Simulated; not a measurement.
## Collinear magnetic orders of CeAl4Si2Ir

Does CeAl4Si2Ir prefer parallel or opposed moments?

Program: an electronic-structure code. Level of theory: PBE with U = 6 eV on Ce f; plane-wave spin-polarised DFT, collinear, default PAW files, self-consistent single point. Results are calculated unless marked as measured.

**What experiment says.**

“Magnetic structure of the antiferromagnetic Kondo lattice compounds CeRhAl4Si2 and CeIrAl4Si2” (2015, arxiv:1503.06860) reports for CeIrAl4Si2, tetragonal KCu4S3 type, by neutron powder diffraction, magnetic Rietveld (ground flux-grown single crystals, 3.2 K): moment (ordered moment per Ce) 1.41 ± 0.03 μB.

In doubt: a part-filled 4f shell, where there is one, can sit in one of many states, so energies may not be the lowest and differences between runs may mislead.

### Step 1. The structure

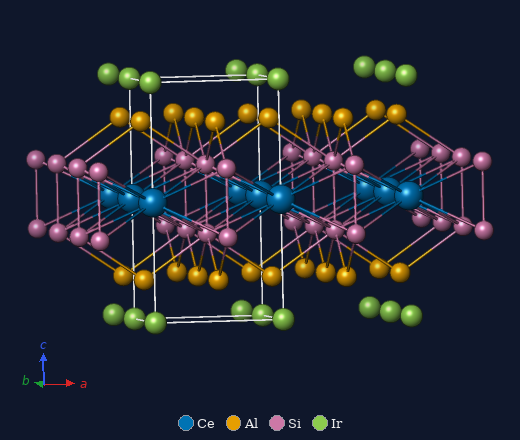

Start, viewed from a free direction; cerium blue, aluminium orange, silicon pink, iridium green. 2×2×1 cells are drawn. Some periodic images of atoms are drawn too.

As a file:

```cif
data_structure
_symmetry_space_group_name_H-M 'P4/mmm'
_symmetry_Int_Tables_number 123
_cell_length_a 4.2641
_cell_length_b 4.2641
_cell_length_c 7.9152
_cell_angle_alpha 90.000
_cell_angle_beta 90.000
_cell_angle_gamma 90.000
_cell_volume 143.92
loop_
_atom_site_label
_atom_site_type_symbol
_atom_site_symmetry_multiplicity
_atom_site_Wyckoff_symbol
_atom_site_fract_x
_atom_site_fract_y
_atom_site_fract_z
_atom_site_occupancy
Ce1 Ce 1 b 0.00000 0.00000 0.50000 1
Al1 Al 4 i 0.00000 0.50000 0.82939 1
Si1 Si 2 h 0.50000 0.50000 0.64351 1
Ir1 Ir 1 a 0.00000 0.00000 0.00000 1
```

### Step 2. Run 1 (ferro +)

A self-consistent run from these starting moments shows which magnetic state they lead to.

All moments start parallel, the simplest order.

Contents of input.yaml:

```yaml
crystal:
  lattice:
    - [4.264056, 0.0, 0.0]
    - [0.0, 4.264056, 0.0]
    - [0.0, 0.0, 7.915248]
  atoms:
    - { symbol: Ce, position: [0.0, 0.0, 0.5], spin: 1.0 }
    - { symbol: Al, position: [0.0, 0.5, 0.829395] }
    - { symbol: Al, position: [0.5, 0.0, 0.829395] }
    - { symbol: Al, position: [0.0, 0.5, 0.170605] }
    - { symbol: Al, position: [0.5, 0.0, 0.170605] }
    - { symbol: Si, position: [0.5, 0.5, 0.643508] }
    - { symbol: Si, position: [0.5, 0.5, 0.356492] }
    - { symbol: Ir, position: [0.0, 0.0, 0.0] }
magnetization:
  spin_polarized: true
kpoints:
  mp_grid: { grid: [10, 10, 6] }
hamiltonian:
  xc: pbe
  hubbard: { sites: [{ species: Ce, l: f, u_eff: 6.0 }] }
scf:
  occupations: { method: fermi_dirac, width: 0.1 }
checkpoint:
  write: ground.run
  compress: false
  write_wavefunctions: false
  write_every: 100000
```

Launch:

```bash
> dft run input.yaml --threads 4 --pin off --max-ram 8192MiB --backend cpu --events-out ev --progress --plain --runs-dir out
```

Numbers of over 12 decimals in the logs are rounded to 6 here.

What it wrote:

```text
Ce: projections on atomic orbitals take those of the free atom [Kr 4d10] 4f1 5s2 5p6 5d1 6s2, of charge +0.00 (hamiltonian.pseudopotentials.projection_atoms); the dataset's partial waves leave at most 1.4e-5 of an orbital's norm unspanned inside its sphere
Al: projections on atomic orbitals take those of the free atom [Ne] 3s2 3p1, of charge +0.00 (hamiltonian.pseudopotentials.projection_atoms); the dataset's partial waves leave at most 3.3e-8 of an orbital's norm unspanned inside its sphere
Si: projections on atomic orbitals take those of the free atom [Ne] 3s2 3p2, of charge +0.00 (hamiltonian.pseudopotentials.projection_atoms); the dataset's partial waves leave at most 6.1e-8 of an orbital's norm unspanned inside its sphere
Ir: projections on atomic orbitals take those of the free atom [Kr 4d10 4f14] 5s2 5p6 5d7 6s2, of charge +0.00 (hamiltonian.pseudopotentials.projection_atoms); the dataset's partial waves leave at most 8.4e-5 of an orbital's norm unspanned inside its sphere
band count auto-derived: 35 (N_el = 49.0; filled up to band 25; 33 by the electrons, moments and atoms)
Engine: dft, aarch64-unknown-linux-gnu
Pseudopotentials: kind: paw
Pseudopotential: Ce, paw, valence charge 12, recommended cutoff 420 eV (normal), Ce.paw
Pseudopotential: Al, paw, valence charge 3, recommended cutoff 420 eV (normal), Al.paw
Pseudopotential: Si, paw, valence charge 4, recommended cutoff 420 eV (normal), Si.paw
Pseudopotential: Ir, paw, valence charge 17, recommended cutoff 420 eV (normal), Ir.paw
Functional definition: PBE
  parameter kappa = 0.804
  parameter beta = 0.066725
  exchange = pbe_x(kappa = kappa, mu = beta*pi^2/3)
  correlation = pbe_c(beta = beta)
Crystal: 8 atoms, lattice volume = 143.916 Å³
Basis set: ecut = 420 eV, 2787 PW (Γ)
Bands: 44, of which v1, the nominal top of the filled ones, is band 25 counted from 1 (24 counted from 0)
Symmetry: 16 space group operations
Space group: P4/mmm (ITA 123), of the structure as read, at distance tolerance 5.2e-5 Å
Magnetic group: BNS 123.339 (UNI 999), of the structure as read, at distance tolerance 5.2e-5 Å
k-points: 84 of 600
Non-local potential: Ce, projectors of the file, l = 0: 3, l = 1: 2, l = 2: 2, l = 3: 3
Non-local potential: Al, projectors of the file, l = 0: 2, l = 1: 2, l = 2: 1
Non-local potential: Si, projectors of the file, l = 0: 2, l = 1: 2, l = 2: 2
Non-local potential: Ir, projectors of the file, l = 0: 3, l = 1: 2, l = 2: 2, l = 3: 1
PAW form: soft (Blöchl's): semilocal exchange-correlation on the pseudo side does not see the compensation charge
PAW one-centre angular grid: Ce, 590 points (default); XC on 64 Gauss nodes
PAW one-centre angular grid: Al, 110 points (default); XC on 64 Gauss nodes
PAW one-centre angular grid: Si, 110 points (default); XC on 64 Gauss nodes
PAW one-centre angular grid: Ir, 590 points (default); XC on 64 Gauss nodes
Initial density: superposition of atomic densities (chi_scale 0.1, normalization cell, long waves kept (reshape's long-wave potential 0.16 eV rms))
Initial wavefunctions: pseudopotential atomic-orbital guess
Functional: x = pbe(κ = 0.804, μ = 0.219515), c = pbe(β = 0.066725)
SCF iter   1: F=—  HF=-21939.241639 eV  |F-HF|=—  |Δ(HF+E_count)|=         —  Δρ=5.70e-2 (↑3.21e-2 ↓5.70e-2)  dr2=1.61e1  dr2_m=5.31e-1  M=0.972 μB ∫|m|=1.064 μB  β_m=0.30  ethr=3.10e-3  ⟨swp⟩=6.0  Hψ=33340  notcnv=0  defer=262
preconditioner: auto → Kerker (q_TF=auto, 2.280 Å⁻¹)  [metal: Δε(μ)=0.003 eV  Ē_g=9.400 eV  σ=0.100 eV  W_gap=0.01  n_scr=36 (ndim 8)  ℏωp=19.3 eV  f_vac=0.001  D(μ)=3.50/eV (n_scr^D=20)]
spin=Collinear: Kerker preconditioning applied to the charge; magnetization (m = ρ↑ − ρ↓) channel mixes plain (no charge-response kernel on spin).
SCF iter   2: F=—  HF=-21937.661386 eV  |F-HF|=—  |Δ(HF+E_count)|=    1.58e0  Δρ=3.83e-2 (↑1.83e-2 ↓3.83e-2)  dr2=4.95e0  dr2_m=2.80e-1  M=0.985 μB ∫|m|=1.059 μB  β_m=0.46  ethr=3.10e-3  ⟨swp⟩=2.9  Hψ=14345  notcnv=0
SCF iter   3: F=—  HF=-21936.870386 eV  |F-HF|=—  |Δ(HF+E_count)|=   7.91e-1  Δρ=1.41e-2 (↑8.28e-3 ↓1.41e-2)  dr2=1.08e0  dr2_m=3.93e-2  M=0.980 μB ∫|m|=1.067 μB  β_m=0.57  ethr=3.10e-3  ⟨swp⟩=3.7  Hψ=16260  notcnv=0  defer=1
SCF iter   4: F=—  HF=-21936.671673 eV  |F-HF|=—  |Δ(HF+E_count)|=   1.99e-1  Δρ=3.17e-3 (↑2.64e-3 ↓3.17e-3)  dr2=1.06e-1  dr2_m=6.75e-4  M=0.971 μB ∫|m|=1.069 μB  β_m=0.78  ethr=2.21e-3  ⟨swp⟩=3.3  Hψ=13752  notcnv=0
SCF iter   5: F=—  HF=-21936.663714 eV  |F-HF|=—  |Δ(HF+E_count)|=   7.96e-3  Δρ=9.14e-4 (↑7.93e-4 ↓9.14e-4)  dr2=1.17e-2  dr2_m=4.68e-5  M=0.988 μB ∫|m|=1.072 μB  β_m=0.89  ethr=2.17e-4  ⟨swp⟩=2.6  Hψ=11402  notcnv=0  defer=1
SCF iter   6: F=—  HF=-21936.665993 eV  |F-HF|=—  |Δ(HF+E_count)|=   2.28e-3  Δρ=2.90e-4 (↑2.90e-4 ↓2.78e-4)  dr2=1.09e-3  dr2_m=4.03e-6  M=1.000 μB ∫|m|=1.075 μB  β_m=0.95  ethr=2.39e-5  ⟨swp⟩=2.7  Hψ=11852  notcnv=0
SCF iter   7: F=—  HF=-21936.666643 eV  |F-HF|=—  |Δ(HF+E_count)|=   6.50e-4  Δρ=8.33e-5 (↑8.33e-5 ↓7.40e-5)  dr2=4.85e-5  dr2_m=7.10e-7  M=1.007 μB ∫|m|=1.077 μB  β_m=0.92  ethr=2.23e-6  ⟨swp⟩=2.5  Hψ=10865  notcnv=0
SCF iter   8: F=—  HF=-21936.666678 eV  |F-HF|=—  |Δ(HF+E_count)|=   3.50e-5  Δρ=3.83e-5 (↑3.83e-5 ↓3.12e-5)  dr2=6.51e-6  dr2_m=5.46e-8  M=1.008 μB ∫|m|=1.078 μB  β_m=0.96  ethr=9.89e-8  ⟨swp⟩=2.0  Hψ=11405  notcnv=0
Symmetry: 8 space group operations
k-points: 144 of 600
Initial density: handed on by an earlier stage of this run
SCF iter   1: F=—  HF=-21936.682514 eV  |F-HF|=—  |Δ(HF+E_count)|=         —  Δρ=1.10e-2 (↑1.10e-2 ↓4.68e-4)  dr2=3.43e-2  dr2_m=4.28e-2  M=1.001 μB ∫|m|=1.092 μB  ethr=2.04e-6  ⟨swp⟩=8.6  Hψ=74493  notcnv=0  defer=855
iteration 1: the SCF starts in the orbital order of the open f shells that the search before it chose, by its bands or by converging an SCF in each of two, with that order's moments; the next order that was found lies 12 meV higher
preconditioner: auto → Kerker (q_TF=auto, 2.280 Å⁻¹)  [metal: Δε(μ)=0.010 eV  Ē_g=9.320 eV  σ=0.100 eV  W_gap=0.03  n_scr=36 (ndim 8)  ℏωp=19.3 eV  f_vac=0.001  D(μ)=2.33/eV (n_scr^D=16)]
spin=Collinear: Kerker preconditioning applied to the charge; magnetization (m = ρ↑ − ρ↓) channel mixes plain (no charge-response kernel on spin).
SCF iter   2: F=—  HF=-21936.688108 eV  |F-HF|=—  |Δ(HF+E_count)|=         —  Δρ=6.36e-4 (↑2.84e-4 ↓6.36e-4)  dr2=1.06e-3  dr2_m=1.60e-4  M=1.001 μB ∫|m|=1.105 μB  β_m=0.30  ethr=2.04e-6  ⟨swp⟩=4.0  Hψ=38441  notcnv=1  defer=2
Mixer restart at iter 2: flushing history
SCF iter   3: F=—  HF=-21936.688150 eV  |F-HF|=—  |Δ(HF+E_count)|=   4.22e-5  Δρ=4.70e-4 (↑1.92e-4 ↓4.70e-4)  dr2=5.10e-4  dr2_m=8.97e-5  M=1.000 μB ∫|m|=1.106 μB  β_m=0.63  ethr=2.04e-6  ⟨swp⟩=1.0  Hψ=12724  notcnv=0
SCF iter   4: F=—  HF=-21936.688239 eV  |F-HF|=—  |Δ(HF+E_count)|=   8.90e-5  Δρ=8.04e-5 (↑4.86e-5 ↓8.04e-5)  dr2=4.36e-5  dr2_m=2.28e-6  M=1.000 μB ∫|m|=1.108 μB  β_m=0.62  ethr=1.04e-6  ⟨swp⟩=2.0  Hψ=16977  notcnv=0
SCF iter   5: F=—  HF=-21936.688239 eV  |F-HF|=—  |Δ(HF+E_count)|=   2.53e-7  Δρ=1.93e-5 (↑1.66e-5 ↓1.93e-5)  dr2=2.72e-6  dr2_m=1.05e-7  M=1.000 μB ∫|m|=1.108 μB  β_m=0.72  ethr=8.90e-8  ⟨swp⟩=2.4  Hψ=18495  notcnv=0
SCF iter   6: F=—  HF=-21936.688240 eV  |F-HF|=—  |Δ(HF+E_count)|=   3.34e-7  Δρ=7.48e-6 (↑6.49e-6 ↓7.48e-6)  dr2=3.89e-7  dr2_m=1.36e-8  M=1.000 μB ∫|m|=1.108 μB  β_m=0.86  ethr=5.56e-9  ⟨swp⟩=2.5  Hψ=18635  notcnv=0
SCF iter   7: F=-21936.688240 eV  HF=-21936.688240 eV  |F-HF|=2.69e-8  |Δ(HF+E_count)|=   1.38e-7  Δρ=2.92e-6 (↑2.92e-6 ↓1.56e-6)  dr2=1.84e-8  dr2_m=3.18e-9  M=1.000 μB ∫|m|=1.108 μB  ethr=2.04e-10  ⟨swp⟩=3.4  Hψ=39262  notcnv=0
SCF 1 converged in 7 iterations: F = -21936.688240 eV  dr2 = 1.84e-8
  greatest PAW one-centre occupation: 1.000 electrons in one spin orbital (limit 2), on the Ir atom at site 7 (counted from 0), in its partial waves of l = 0
SCF converged after 15 iterations (8 of them in the search for the orbital order of the open f shells)
Magnetization: 1.0002 μB (25.0001 up, 23.9999 down)
Absolute magnetization: 1.0912 μB (∫|ρ↑−ρ↓|, with the PAW one-centre terms)
Spin contamination: 0.1117 ħ² per cell (⟨S²⟩ above its minimum at these occupations)
Per-site moments (μB) at R_I (Å): [(0.992925, 1.329080), (-0.00111433, 1.041027), (-0.00260525, 1.041027), (-0.00111433, 1.041027), (-0.00260525, 1.041027), (-0.00373027, 0.937119), (-0.00373027, 0.937119), (-0.00231727, 1.041027)]
Free energy (F): -21936.688240 eV
Harris-Foulkes:  -21936.688240 eV  (|F-HF|=2.69e-8)
Internal energy: -21936.613545 eV  (E = F + TS)
E sigma→0 (E₀):  -21936.650893 eV
Entropy (-TS):   -0.074695 eV (-9.337 meV/atom)
Fermi energy:    11.147208 eV
--- Per-component energies (eV) ---
  E_band       = -250.710880
  E_kinetic    = 1169.905208
  E_local      = -3009.626615  (includes V_loc(G=0)·N_el)
  E_nonlocal   = 127.410520
  E_hartree    = 1221.471668
  E_xc         = -763.444985
  E_vxc        = -761.169714  (∫ρ·V_xc dr)
  E_hubbard    = 0.313228  (on-site DFT+U / exact-exchange correction)
  E_vhub       = -2.625515  (the Hubbard potential's part of the band-sum identity)
  E_paw        = -17598.854848  (= ΣΔE_a)
  E_vpaw       = -217.546572  (= ΣTr[D̂ρ^β])
  E_aug_tail   = 0.000074  (compensation charges beyond the density's cutoff)
  E_ewald      = -3083.787794
  E_smearing   = -0.074695  (= −TS)
  E_closure    = 0.000000  (closes the sum)
  Σ components = -21936.688240   (vs F -21936.688240, Δ=0.00e0)
--- Band table (eV; the first three rows and the last of 288) ---
  k-point 0 ↑: bands = [... 21 lower, 9.1148, 9.6789, 9.6914, 10.6895, 11.2843, 11.4939, 11.8108, 12.5743, ... 15 higher]
  k-point 1 ↑: bands = [... 21 lower, 9.5615, 9.5890, 9.9135, 10.8268, 11.5103, 11.6708, 11.7996, 12.5651, ... 15 higher]
  k-point 2 ↑: bands = [... 21 lower, 9.3528, 9.4386, 10.6417, 11.1052, 11.9658, 12.0095, 12.0259, 12.5469, ... 15 higher]
  k-point 143 ↓: bands = [... 21 lower, 8.4316, 8.4604, 8.6659, 12.3071, 12.9710, 13.0266, 14.5392, 14.5461, ... 15 higher]
Occupation matrices written to <dir>
```

Elapsed: 72 s, on 4 threads of Arm Neoverse V1, shared host; peak memory 1.6 GiB; 4.6 min of CPU time.

The column dr2 measures how far the density is from self-consistency, as an energy; F and HF (Harris–Foulkes) agree once it is small.

Site moment by atom:

| atom | site moment (μB) |
| --- | --- |
| Ce1 | 0.993 |
| Al2 | -0.001 |
| Al3 | -0.003 |
| Al4 | -0.001 |
| Al5 | -0.003 |
| Si6 | -0.004 |
| Si7 | -0.004 |
| Ir8 | -0.002 |

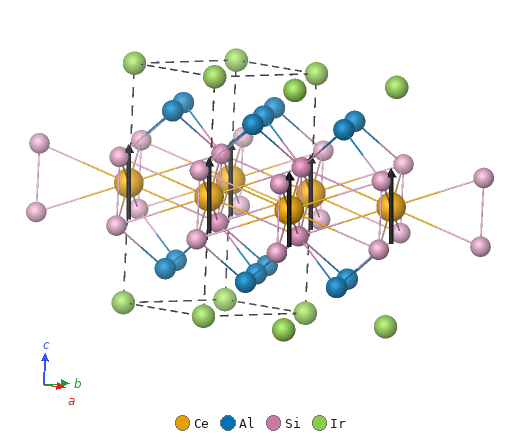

Site moment as arrows, the longest 0.993 μB. Up and down stand for the sign. Arrows give size and sign along the axis of quantisation, drawn up and down the page. 2×1×1 cells are drawn. Some periodic images of atoms are drawn too.

The run ends ferromagnetic, with moments up to 0.993 μB.

[end of part 1 of 2]

[Logs and program files are shortened in this print: banners, set-up blocks, solver, clock and traceback lines can be left out without a mark of their own.]

[Logs are printed without paths, hosts, clocks, repeated set-up lines and the standing remarks that a program may print on its own settings, such as how far it seeks lower states.]

[Hosts, paths, dates, database ids (printed as entryN), source tags and the programs' standing remarks are cut or masked in the printed files.]

[Where a cell is said to come from a database of computed structures, the database is the Materials Project.]
